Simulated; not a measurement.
# Which phonons of RhGe the electrons damp

RhGe (space group Pnma, No. 62); a = 5.631 Å, b = 3.327 Å and c = 6.362 Å. Computed with PBEsol: phonons by linear response on 2 × 4 × 2 wavevectors and couplings interpolated to a 12 × 16 × 8 mesh, at the computed lattice constants. The area of each dot shows the half width of that phonon.

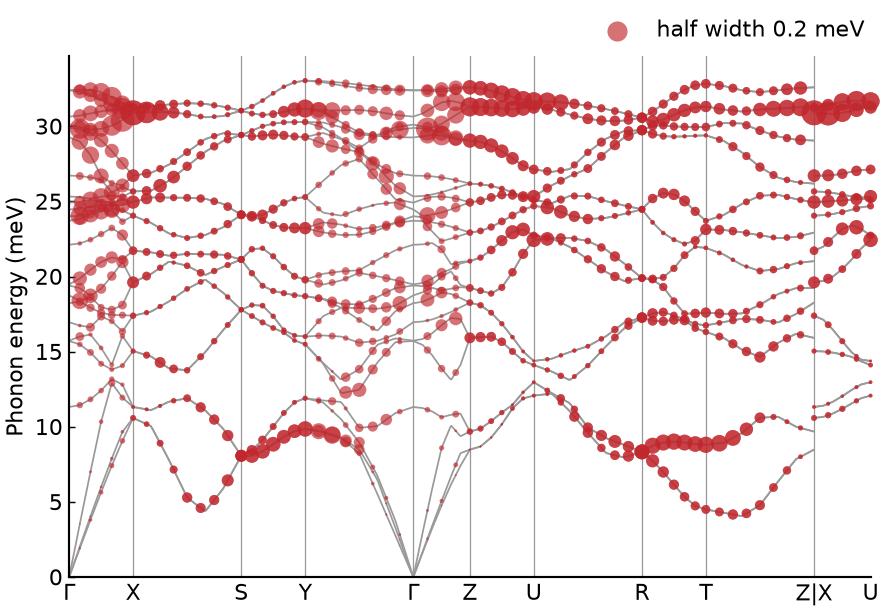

Phonons decay into electron–hole pairs, which gives them a width. The largest half width on these lines is 0.31 meV, for a phonon of 30.9 meV at X. Dots stand at the 63 wavevectors for which widths are at hand; bare stretches of the lines say nothing on damping. Summed over the whole zone the coupling constant is λ = 0.73. Halving the mesh of the coupling within this run changes λ by 12 %, so it is settled no better than that.

Measured cost: 3.7 min on 1 × NVIDIA GB200 (shared by up to 2 runs) with 16 threads of Arm Neoverse V2, shared host (DFPT phonons and electron-phonon coupling, PBEsol, GeRh, 8 atoms, k-mesh 6×12×6, cutoff 420 eV, q-mesh 2×4×2, dense mesh 12×16×8).
